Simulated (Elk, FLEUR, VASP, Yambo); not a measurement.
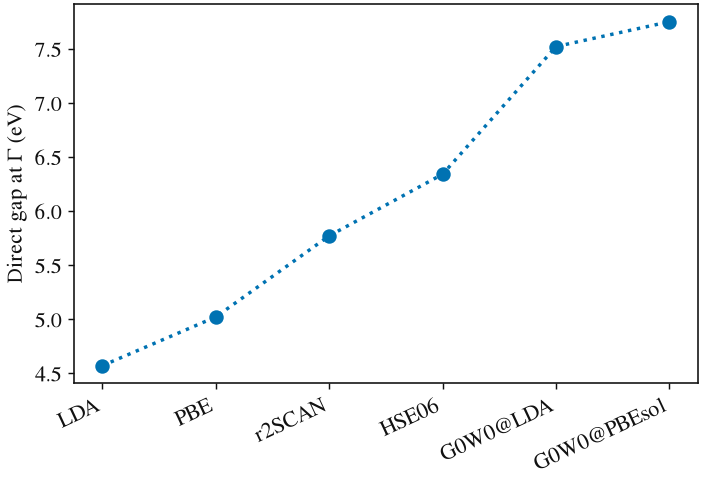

Direct gap at Γ, by several methods on one cell of CsCl-type KCl, space group Pm-3m, 2 atoms in the cell; cubic a = 3.839 Å. All runs are without spin-orbit coupling and carry no moments. The smallest gap is indirect or lies off these points.

### How do the methods rank at Γ?

From low to high: LDA 4.57, PBE 5.02, r2SCAN 5.77, HSE06 6.34, G0W0@LDA 7.52, G0W0@PBEsol 7.75 eV.

| method | program | Γ (eV) |
| --- | --- | --- |
| LDA | Elk | 4.57 |
| PBE | Elk | 5.02 |
| r2SCAN | VASP | 5.77 |
| HSE06 | FLEUR | 6.34 |
| G0W0@LDA | VASP | 7.52 |
| G0W0@PBEsol | Yambo | 7.75 |

Settings. LDA: all-electron APW+lo, 7×7×7 k mesh, Fermi-Dirac smearing of 0.05 eV (Elk 11.2.3 (patched build)). PBE: all-electron APW+lo, 7×7×7 k mesh, Fermi-Dirac smearing of 0.05 eV (Elk). r2SCAN: VASP PAW PBE potentials, release 64 (K_sv, Cl), 8×8×8 k mesh, 520 eV cutoff, Gaussian smearing of 0.02 eV (VASP). HSE06: all-electron, 4×4×4 k mesh, Fermi-Dirac smearing of 0.05 eV (FLEUR MaX-R8.1 (patched build s14)). G0W0@LDA: LDA, VASP PAW LDA potentials, release 64 (K_sv_GW, Cl_GW), 4×4×4 k mesh, 500 eV cutoff, Gaussian smearing of 0.01 eV (VASP 6.6.1), G0W0 with GW iterations 1, cutoff of the response function 150 eV, frequency points 50 and empty bands 236. G0W0@PBEsol: PBEsol, PseudoDojo 0.4.1 SR PBEsol standard, 4×4×4 k mesh, 1007 eV cutoff, fixed occupations (Yambo 5.3.0), G0W0 with frequency dependence of W plasmon pole, bands in the response 128, bands in the self-energy 128, cutoff of the response matrix 8 Ry and cutoff of exchange and Vxc 74 Ry.

These are six of the 12 methods that were run on this cell. Runs that lie over 0.07 eV from the median of the programs for their method weren't drawn. The runs come from different programs and meshes, which adds differences of its own. The usual form of KCl is rocksalt. LDA, GGA and most meta-GGA functionals understate gaps. r2SCAN: the PAW data sets were made with another functional. HSE06: core states are solved in the semilocal potential. HSE06: the k mesh is thin for exact exchange. G0W0@LDA: bands, screening cutoff and mesh are small and nothing is extrapolated, so the quasiparticle values aren't converged. G0W0@PBEsol: the k mesh is thin for GW. Over all k points computed the smallest gap is 4.39 eV in LDA, 4.84 eV in PBE, 5.56 eV in r2SCAN, 6.12 eV in HSE06, 7.29 eV in G0W0@LDA and 7.51 eV in G0W0@PBEsol, and a mesh with an odd division can miss a smaller one. The GW runs differ in bands or cutoffs. The GW values are at finite bands, cutoffs and mesh, short of the basis limit.

Run times (inputs of 2 atoms): PBE single point in Elk, 6 s on 4 threads; LDA equation of state in Elk, 45 s on 4 threads. The hosts were shared with other jobs, which can slow a run.
